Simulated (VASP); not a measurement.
# How U changes VZn2N3, part 2 of 4

What does DFT+U do to VZn2N3? The start is a computed cell from the Materials Project.

VASP 6.6.1, plane waves and PAW; the level of theory is named at each step.

So far. Step 2 (Series over U, start order fm, U 0): Energy at zero smearing: -87.46832 eV.

### Step 3. Series over U, start order AFM, U 0

This step: LDA, spin-polarised from an antiferromagnetic start; plane waves and PAW (Zn, V, N) (VASP 6.6.1).

INCAR

```
SYSTEM = VZn2N3
PREC = Normal
ENCUT = 480
EDIFF = 1E-06
NELM = 150
ISMEAR = 0
SIGMA = 0.05
LREAL = .FALSE.
ALGO = Normal
GGA = CA
NBANDS = 62
ISPIN = 2
MAGMOM = 0 0 0 0 2 -2 0 0 0 0 0 0
LMAXMIX = 4
LORBIT = 11
LWAVE = .FALSE.
LCHARG = .FALSE.
KPAR = 2
AMIX = 0.2
BMIX = 1E-04
AMIX_MAG = 0.8
BMIX_MAG = 1E-04
NEDOS = 1200
LASPH = .TRUE.
```

POSCAR

```
VZn2N3
1.0
    4.7488431601     -2.7810502962      0.0000000000
    4.7488431601      2.7810502962      0.0000000000
    0.0000000000      0.0000000000      5.2397680700
Zn V N
4 2 6
Direct
    0.5029536200      0.8303699400      0.5269185700
    0.1696300600      0.4970463800      0.5269185700
    0.4970463800      0.1696300600      0.0269185700
    0.8303699400      0.5029536200      0.0269185700
    0.1622946700      0.8377053300      0.0382914800
    0.8377053300      0.1622946700      0.5382914800
    0.1464801500      0.8535198500      0.6814383100
    0.8535198500      0.1464801500      0.1814383100
    0.4720064600      0.8332727800      0.1410275400
    0.1667272200      0.5279935400      0.1410275400
    0.5279935400      0.1667272200      0.6410275400
    0.8332727800      0.4720064600      0.6410275400
```

KPOINTS

```
Automatic mesh
0
Gamma
4 4 3
0 0 0
```

The projector-augmented-wave data sets are Zn, V and N (LDA family, release 64).

On the command line:

```
> mpirun -np 2 vasp_std
```

What it wrote:

```text
[... set-up lines as in an earlier step ...]
 entering main loop
       N       E                     dE             d eps       ncg     rms          rms(c)
DAV:   1     0.874976312067E+03    0.87498E+03   -0.35248E+04  3472   0.185E+03
DAV:   2     0.977773190579E+02   -0.77720E+03   -0.70528E+03  3472   0.448E+02
DAV:   3    -0.877347621499E+02   -0.18551E+03   -0.17219E+03  3778   0.201E+02
DAV:   4    -0.109291397842E+03   -0.21557E+02   -0.21099E+02  4960   0.715E+01
DAV:   5    -0.110040418323E+03   -0.74902E+00   -0.74502E+00  4808   0.151E+01    0.582E+01
DAV:   6    -0.895692235285E+02    0.20471E+02   -0.30951E+01  6410   0.685E+01    0.182E+01
DAV:   7    -0.882870004870E+02    0.12822E+01   -0.11459E+01  6834   0.549E+01    0.216E+01
DAV:   8    -0.878148677534E+02    0.47213E+00   -0.64526E+00  5680   0.172E+01    0.116E+01
DAV:   9    -0.882845745656E+02   -0.46971E+00   -0.38164E+00  5560   0.235E+01    0.103E+01
DAV:  10    -0.875376130467E+02    0.74696E+00   -0.93188E-01  5158   0.122E+01    0.247E+00
DAV:  11    -0.874716840930E+02    0.65929E-01   -0.19105E-01  5704   0.461E+00    0.823E-01
DAV:  12    -0.874685142767E+02    0.31698E-02   -0.55426E-02  4688   0.136E+00    0.321E-01
DAV:  13    -0.874684657834E+02    0.48493E-04   -0.44408E-03  5226   0.420E-01    0.156E-01
DAV:  14    -0.874683373954E+02    0.12839E-03   -0.91837E-04  5320   0.426E-01    0.782E-02
DAV:  15    -0.874683149108E+02    0.22485E-04   -0.25162E-04  4056   0.182E-01    0.484E-02
DAV:  16    -0.874683196834E+02   -0.47726E-05   -0.64061E-05  5954   0.728E-02    0.279E-02
DAV:  17    -0.874683169303E+02    0.27531E-05   -0.23168E-05  4856   0.280E-02    0.204E-02
DAV:  18    -0.874683153629E+02    0.15674E-05   -0.12415E-05  3790   0.462E-02    0.515E-03
DAV:  19    -0.874683151767E+02    0.18619E-06   -0.86259E-07  2234   0.103E-02
   1 F= -.87468315E+02 E0= -.87468315E+02  d E =-.123470E-11  mag=    -0.0000
```

Wall time 3 min (2 MPI ranks of Intel Xeon Platinum 8488C (Sapphire Rapids), shared host); peak memory 0.53 GiB.

From OUTCAR (step 3):

```text
 Found     14 irreducible k-points:

   NELECT =      88.0000    total number of electrons

 E-fermi :   2.7697

 spin component 1
 k-point     1 :       0.0000    0.0000    0.0000
  band No.  band energies     occupation
    ...
     40       1.0255      1.00000
     41       1.0802      1.00000
     42       1.5396      1.00000
     43       1.5426      1.00000
     44       1.6833      1.00000
     45       4.1572      0.00000
     46       4.4798      0.00000
     47       4.6765      0.00000
     48       5.1319      0.00000
     49       5.5728      0.00000
    ...

 k-point     6 :      -0.2500    0.2500    0.0000
  band No.  band energies     occupation
    ...
     40       1.3066      1.00000
     41       1.3500      1.00000
     42       1.5282      1.00000
     43       1.5298      1.00000
     44       2.5423      1.00000
     45       4.2254      0.00000
     46       4.2983      0.00000
     47       4.3991      0.00000
     48       5.6607      0.00000
     49       5.7429      0.00000
    ...

  Total       -5.6708137     -6.1705802     -6.0029444      0.0000000      0.0000000      0.0000000
  in kB      -65.6473549    -71.4328301    -69.4922179      0.0000000      0.0000000      0.0000000
  external PRESSURE =     -68.8574676 kB  Pullay stress =       0.0000000 kB

 POSITION                                       TOTAL-FORCE (eV/Angst)
 -----------------------------------------------------------------------------------
      6.33174      0.91056      2.76093        -0.002481      0.013190     -0.006950
      3.16594      0.91056      2.76093         0.002481      0.013190     -0.006950
      3.16594     -0.91056      0.14105         0.002481     -0.013190     -0.006950
      6.33174     -0.91056      0.14105        -0.002481     -0.013190     -0.006950
      4.74884      1.87835      0.20064         0.000000      0.180758     -0.083282
      4.74884     -1.87835      2.82052         0.000000     -0.180758     -0.083282
      4.74884      1.96631      3.57058         0.000000     -0.036816      0.017448
      4.74884     -1.96631      0.95069         0.000000      0.036816      0.017448
      6.19857      1.00470      0.73895         0.122901     -0.089730      0.039867
      3.29912      1.00470      0.73895        -0.122901     -0.089730      0.039867
      3.29912     -1.00470      3.35884        -0.122901      0.089730      0.039867
      6.19857     -1.00470      3.35884         0.122901      0.089730      0.039867
 -----------------------------------------------------------------------------------
    total drift:                                0.000012     -0.000000     -0.002650

  FREE ENERGIE OF THE ION-ELECTRON SYSTEM (eV)
  ---------------------------------------------------
  free  energy   TOTEN  =       -87.4683151767 eV

  energy  without entropy=      -87.4683151767  energy(sigma->0) =      -87.46831518

 magnetization (x)
# of ion       s       p       d       tot
------------------------------------------
    1        0.000   0.000   0.000   0.000
    2        0.000   0.000   0.000   0.000
    3       -0.000  -0.000  -0.000  -0.000
    4       -0.000  -0.000  -0.000  -0.000
    5        0.000   0.000   0.000   0.000
    6       -0.000  -0.000  -0.000  -0.000
    7        0.000  -0.000   0.000  -0.000
    8       -0.000   0.000   0.000   0.000
    9       -0.000   0.000   0.000   0.000
   10       -0.000   0.000   0.000   0.000
   11        0.000  -0.000   0.000  -0.000
   12        0.000  -0.000   0.000  -0.000
--------------------------------------------------
tot          0.000   0.000   0.000   0.000

[... 15 parts as in an earlier step ...]

[... 1 further part left out ...]
```

Force by atom:

```tsv
atom	x (eV/Å)	y (eV/Å)	z (eV/Å)	size
Zn1	-0.002	0.013	-0.007	0.015
Zn2	0.002	0.013	-0.007	0.015
Zn3	0.002	-0.013	-0.007	0.015
Zn4	-0.002	-0.013	-0.007	0.015
V5	0.000	0.181	-0.083	0.199
V6	0.000	-0.181	-0.083	0.199
N7	0.000	-0.037	0.017	0.041
N8	0.000	0.037	0.017	0.041
N9	0.123	-0.090	0.040	0.157
N10	-0.123	-0.090	0.040	0.157
N11	-0.123	0.090	0.040	0.157
N12	0.123	0.090	0.040	0.157
```

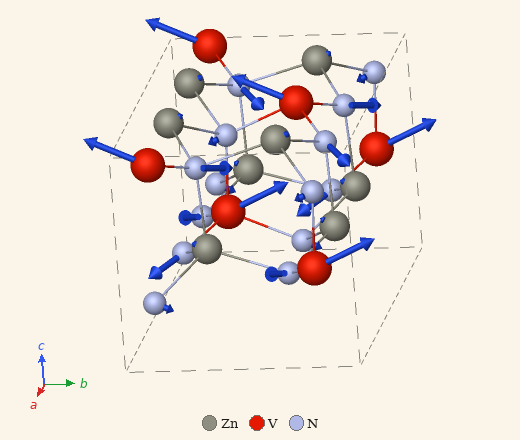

Force as arrows, the longest 0.199 eV/Å. Some periodic images of atoms are drawn too.

Energy at zero smearing: -87.46832 eV.

### Step 4. Series over U, start order fm, U 3

This step: LDA, DFT+U (V d 3 eV), spin-polarised from a ferromagnetic start; plane waves and PAW (Zn, V, N) (VASP 6.6.1).

INCAR: that of step 3 with these lines changed.

```diff
@@ -12,3 +12,10 @@
 ISPIN = 2
-MAGMOM = 0 0 0 0 2 -2 0 0 0 0 0 0
+MAGMOM = 0 0 0 0 2 2 0 0 0 0 0 0
+LDAU = .TRUE.
+LDAUTYPE = 2
+LDAUL = -1 2 -1
+LDAUU = 0 3 0
+LDAUJ = 0 0 0
+LDAUPRINT = 1
+LASPH = .TRUE.
 LMAXMIX = 4
@@ -23,2 +30 @@
 NEDOS = 1200
-LASPH = .TRUE.
```

POSCAR is that of step 3.

KPOINTS is that of step 3.

On the command line:

```
> mpirun -np 2 vasp_std
```

What it wrote:

```text
[... set-up lines as in an earlier step ...]
 entering main loop
       N       E                     dE             d eps       ncg     rms          rms(c)
DAV:   1     0.889937855529E+03    0.88994E+03   -0.35196E+04  3472   0.185E+03
DAV:   2     0.106745863347E+03   -0.78319E+03   -0.71186E+03  3472   0.452E+02
DAV:   3    -0.816820177733E+02   -0.18843E+03   -0.17318E+03  3950   0.202E+02
DAV:   4    -0.103173104986E+03   -0.21491E+02   -0.21108E+02  5168   0.724E+01
[...]
DAV:  17    -0.806483511687E+02    0.21116E-04   -0.87047E-05  4304   0.802E-02    0.300E-02
DAV:  18    -0.806483497650E+02    0.14036E-05   -0.25371E-05  5496   0.482E-02    0.106E-02
DAV:  19    -0.806483493733E+02    0.39172E-06   -0.23154E-06  2770   0.234E-02
   1 F= -.80648349E+02 E0= -.80648349E+02  d E =-.254157E-11  mag=    -0.0001
```

Wall time 3.1 min (2 MPI ranks); peak memory 0.53 GiB.

OUTCAR, selected parts (step 4):

```text
  Total       -5.1278996     -5.0329294     -4.5420142      0.0000000      0.0000000      0.0000000
  in kB      -59.3623881    -58.2629796    -52.5799714      0.0000000      0.0000000      0.0000000
  external PRESSURE =     -56.7351130 kB  Pullay stress =       0.0000000 kB

 POSITION                                       TOTAL-FORCE (eV/Angst)
 -----------------------------------------------------------------------------------
      6.33174      0.91056      2.76093        -0.004125      0.007979     -0.011453
      3.16594      0.91056      2.76093         0.004125      0.007979     -0.011453
      3.16594     -0.91056      0.14105         0.004125     -0.007979     -0.011453
      6.33174     -0.91056      0.14105        -0.004125     -0.007979     -0.011453
      4.74884      1.87835      0.20064         0.000000      0.048057     -0.012840
      4.74884     -1.87835      2.82052         0.000000     -0.048057     -0.012840
      4.74884      1.96631      3.57058         0.000000     -0.213283     -0.116958
      4.74884     -1.96631      0.95069         0.000000      0.213283     -0.116958
      6.19857      1.00470      0.73895         0.234046     -0.142395      0.076353
      3.29912      1.00470      0.73895        -0.234046     -0.142395      0.076353
      3.29912     -1.00470      3.35884        -0.234046      0.142395      0.076353
      6.19857     -1.00470      3.35884         0.234046      0.142395      0.076353
 -----------------------------------------------------------------------------------
    total drift:                                0.000012     -0.000000     -0.002919

  FREE ENERGIE OF THE ION-ELECTRON SYSTEM (eV)
  ---------------------------------------------------
  free  energy   TOTEN  =       -80.6483493733 eV

  energy  without entropy=      -80.6483493733  energy(sigma->0) =      -80.64834937

 magnetization (x)
# of ion       s       p       d       tot
------------------------------------------
    1       -0.000  -0.000   0.000  -0.000
    2       -0.000  -0.000   0.000  -0.000
    3       -0.000  -0.000   0.000  -0.000
    4       -0.000  -0.000   0.000  -0.000
    5       -0.000  -0.000  -0.000  -0.000
    6       -0.000  -0.000  -0.000  -0.000
    7        0.000   0.000   0.000   0.000
    8        0.000   0.000   0.000   0.000
    9        0.000   0.000   0.000   0.000
   10        0.000   0.000   0.000   0.000
   11        0.000   0.000   0.000   0.000
   12        0.000   0.000   0.000   0.000
--------------------------------------------------
tot         -0.000   0.000  -0.000   0.000

[... 2 parts as in an earlier step ...]

[... 1 further part left out ...]
[key lines of the parts left out:]
E-fermi :   2.7975
```

Energy at zero smearing: -80.64835 eV.

The run ends at a pressure of -5.67 GPa, with forces up to 0.28 eV/Å.

### Step 5. Series over U, start order AFM, U 3

This step: LDA, DFT+U (V d 3 eV), spin-polarised from an antiferromagnetic start; plane waves and PAW (Zn, V, N) (VASP 6.6.1).

INCAR: that of step 4 with these lines changed.

```diff
@@ -12,3 +12,3 @@
 ISPIN = 2
-MAGMOM = 0 0 0 0 2 2 0 0 0 0 0 0
+MAGMOM = 0 0 0 0 2 -2 0 0 0 0 0 0
 LDAU = .TRUE.
```

POSCAR is that of step 4.

KPOINTS is that of step 4.

On the command line:

```
> mpirun -np 2 vasp_std
```

What it wrote:

```text
[... set-up lines as in an earlier step ...]
 entering main loop
       N       E                     dE             d eps       ncg     rms          rms(c)
DAV:   1     0.889883422493E+03    0.88988E+03   -0.35180E+04  3472   0.185E+03
DAV:   2     0.106449517022E+03   -0.78343E+03   -0.71223E+03  3472   0.452E+02
DAV:   3    -0.819382510259E+02   -0.18839E+03   -0.17562E+03  3866   0.202E+02
DAV:   4    -0.103240437143E+03   -0.21302E+02   -0.20902E+02  5144   0.720E+01
[...]
DAV:  17    -0.806483499069E+02    0.99560E-05   -0.19823E-04  4776   0.113E-01    0.203E-02
DAV:  18    -0.806483497574E+02    0.14954E-06   -0.10348E-05  4624   0.249E-02    0.129E-02
DAV:  19    -0.806483490130E+02    0.74438E-06   -0.21042E-06  2706   0.337E-02
   1 F= -.80648349E+02 E0= -.80648349E+02  d E =-.364243E-11  mag=    -0.0000
```

Wall time 2.8 min (2 MPI ranks); peak memory 0.53 GiB.

Parts of OUTCAR (step 5):

```text
  Total       -5.1206849     -5.0262084     -4.5342705      0.0000000      0.0000000      0.0000000
  in kB      -59.2788686    -58.1851747    -52.4903275      0.0000000      0.0000000      0.0000000
  external PRESSURE =     -56.6514569 kB  Pullay stress =       0.0000000 kB

 POSITION                                       TOTAL-FORCE (eV/Angst)
 -----------------------------------------------------------------------------------
      6.33174      0.91056      2.76093        -0.003956      0.007813     -0.011416
      3.16594      0.91056      2.76093         0.003956      0.007813     -0.011416
      3.16594     -0.91056      0.14105         0.003956     -0.007813     -0.011416
      6.33174     -0.91056      0.14105        -0.003956     -0.007813     -0.011416
      4.74884      1.87835      0.20064        -0.000000      0.047786     -0.012865
      4.74884     -1.87835      2.82052        -0.000000     -0.047786     -0.012865
      4.74884      1.96631      3.57058        -0.000000     -0.213793     -0.116671
      4.74884     -1.96631      0.95069        -0.000000      0.213793     -0.116671
      6.19857      1.00470      0.73895         0.234668     -0.142914      0.076184
      3.29912      1.00470      0.73895        -0.234668     -0.142914      0.076184
      3.29912     -1.00470      3.35884        -0.234668      0.142914      0.076184
      6.19857     -1.00470      3.35884         0.234668      0.142914      0.076184
 -----------------------------------------------------------------------------------
    total drift:                                0.000012     -0.000000     -0.003394

  FREE ENERGIE OF THE ION-ELECTRON SYSTEM (eV)
  ---------------------------------------------------
  free  energy   TOTEN  =       -80.6483490130 eV

  energy  without entropy=      -80.6483490130  energy(sigma->0) =      -80.64834901

 magnetization (x)
# of ion       s       p       d       tot
------------------------------------------
    1        0.000   0.000   0.000   0.000
    2        0.000   0.000   0.000   0.000
    3       -0.000  -0.000  -0.000  -0.000
    4       -0.000  -0.000  -0.000  -0.000
    5       -0.000  -0.000   0.000   0.000
    6        0.000   0.000  -0.000  -0.000
    7        0.000  -0.000   0.000  -0.000
    8       -0.000   0.000   0.000   0.000
    9        0.000   0.000   0.000   0.000
   10        0.000   0.000   0.000   0.000
   11       -0.000  -0.000   0.000  -0.000
   12       -0.000  -0.000   0.000  -0.000
--------------------------------------------------
tot          0.000   0.000   0.000   0.000

[... 2 parts as in an earlier step ...]

[... 1 further part left out ...]
[key lines of the parts left out:]
E-fermi :   2.7956
```

Energy at zero smearing: -80.64835 eV.

The run ends at a pressure of -5.67 GPa, with forces up to 0.29 eV/Å.

### Step 6. Series over U, start order fm, U 4

This step: LDA, DFT+U (V d 4 eV), spin-polarised from a ferromagnetic start; plane waves and PAW (Zn, V, N) (VASP 6.6.1).

INCAR: that of step 5 with these lines changed.

```diff
@@ -10,10 +10,10 @@
 GGA = CA
-NBANDS = 62
+NBANDS = 78
 ISPIN = 2
-MAGMOM = 0 0 0 0 2 -2 0 0 0 0 0 0
+MAGMOM = 0 0 0 0 2 2 0 0 0 0 0 0
 LDAU = .TRUE.
-LDAUTYPE = 2
+LDAUTYPE = 1
 LDAUL = -1 2 -1
-LDAUU = 0 3 0
-LDAUJ = 0 0 0
+LDAUU = 0 4 0
+LDAUJ = 0 0.5 0
 LDAUPRINT = 1
```

POSCAR is that of step 5.

KPOINTS is that of step 5.

On the command line:

```
> mpirun -np 2 vasp_std
```

What it wrote:

```text
[... set-up lines as in an earlier step ...]
 entering main loop
       N       E                     dE             d eps       ncg     rms          rms(c)
DAV:   1     0.893138102058E+03    0.89314E+03   -0.32182E+04  4414   0.147E+03
DAV:   2     0.102149333330E+03   -0.79099E+03   -0.68061E+03  4368   0.381E+02
DAV:   3    -0.857975344685E+02   -0.18795E+03   -0.17294E+03  4536   0.171E+02
DAV:   4    -0.102253385863E+03   -0.16456E+02   -0.16033E+02  5376   0.546E+01
[...]
DAV:  17    -0.795128552497E+02    0.29745E-04   -0.13658E-04  6562   0.145E-01    0.155E-02
DAV:  18    -0.795128550777E+02    0.17198E-06   -0.13740E-05  5726   0.249E-02    0.947E-03
DAV:  19    -0.795128546603E+02    0.41741E-06   -0.23786E-06  3488   0.173E-02
   1 F= -.79512855E+02 E0= -.79512855E+02  d E =-.125588E-11  mag=    -0.0000
```

Elapsed: 3.8 min, on 2 MPI ranks; peak memory 0.57 GiB; 7.6 min of CPU time.

From OUTCAR (step 6):

```text
  Total       -4.8732721     -4.9378944     -4.5055547      0.0000000      0.0000000      0.0000000
  in kB      -56.4147305    -57.1628204    -52.1579028      0.0000000      0.0000000      0.0000000
  external PRESSURE =     -55.2451512 kB  Pullay stress =       0.0000000 kB

 POSITION                                       TOTAL-FORCE (eV/Angst)
 -----------------------------------------------------------------------------------
      6.33174      0.91056      2.76093         0.002175      0.001574     -0.014844
      3.16594      0.91056      2.76093        -0.002175      0.001574     -0.014844
      3.16594     -0.91056      0.14105        -0.002175     -0.001574     -0.014844
      6.33174     -0.91056      0.14105         0.002175     -0.001574     -0.014844
      4.74884      1.87835      0.20064         0.000000      0.197501     -0.088760
      4.74884     -1.87835      2.82052         0.000000     -0.197501     -0.088760
      4.74884      1.96631      3.57058         0.000000     -0.209762     -0.102944
      4.74884     -1.96631      0.95069         0.000000      0.209762     -0.102944
      6.19857      1.00470      0.73895         0.288527     -0.201388      0.110696
      3.29912      1.00470      0.73895        -0.288527     -0.201388      0.110696
      3.29912     -1.00470      3.35884        -0.288527      0.201388      0.110696
      6.19857     -1.00470      3.35884         0.288527      0.201388      0.110696
 -----------------------------------------------------------------------------------
    total drift:                                0.000012     -0.000000     -0.001948

  FREE ENERGIE OF THE ION-ELECTRON SYSTEM (eV)
  ---------------------------------------------------
  free  energy   TOTEN  =       -79.5128546603 eV

  energy  without entropy=      -79.5128546603  energy(sigma->0) =      -79.51285466

 magnetization (x)
# of ion       s       p       d       tot
------------------------------------------
    1       -0.000  -0.000  -0.000  -0.000
    2       -0.000  -0.000  -0.000  -0.000
    3       -0.000  -0.000  -0.000  -0.000
    4       -0.000  -0.000  -0.000  -0.000
    5       -0.000  -0.000  -0.000  -0.000
    6       -0.000  -0.000  -0.000  -0.000
    7        0.000   0.000   0.000   0.000
    8        0.000   0.000   0.000   0.000
    9        0.000   0.000   0.000   0.000
   10        0.000   0.000   0.000   0.000
   11        0.000   0.000   0.000   0.000
   12        0.000   0.000   0.000   0.000
--------------------------------------------------
tot          0.000   0.000  -0.000  -0.000

[... 1 part as in an earlier step ...]

[... 2 further parts left out ...]
[key lines of the parts left out:]
E-fermi :   2.8100
```

Energy at zero smearing: -79.51285 eV.

The run ends at a pressure of -5.52 GPa, with forces up to 0.37 eV/Å.

(Part 2 of 4 ends here.)

[Lines on the potential files, build, host, timing and source positions are cut from VASP's logs without a mark.]

[Logs are printed without paths, hosts, clocks, repeated set-up lines and the standing remarks that a program may print on its own settings, such as how far it seeks lower states.]

[Hosts, paths, dates, database ids (printed as entryN), source tags and the programs' standing remarks are cut or masked in the printed files.]

[Runs that stopped without an error message from VASP are left out.]

[In band tables of VASP the shares of atoms and orbitals are scaled to a sum of 1 inside the atoms' spheres.]
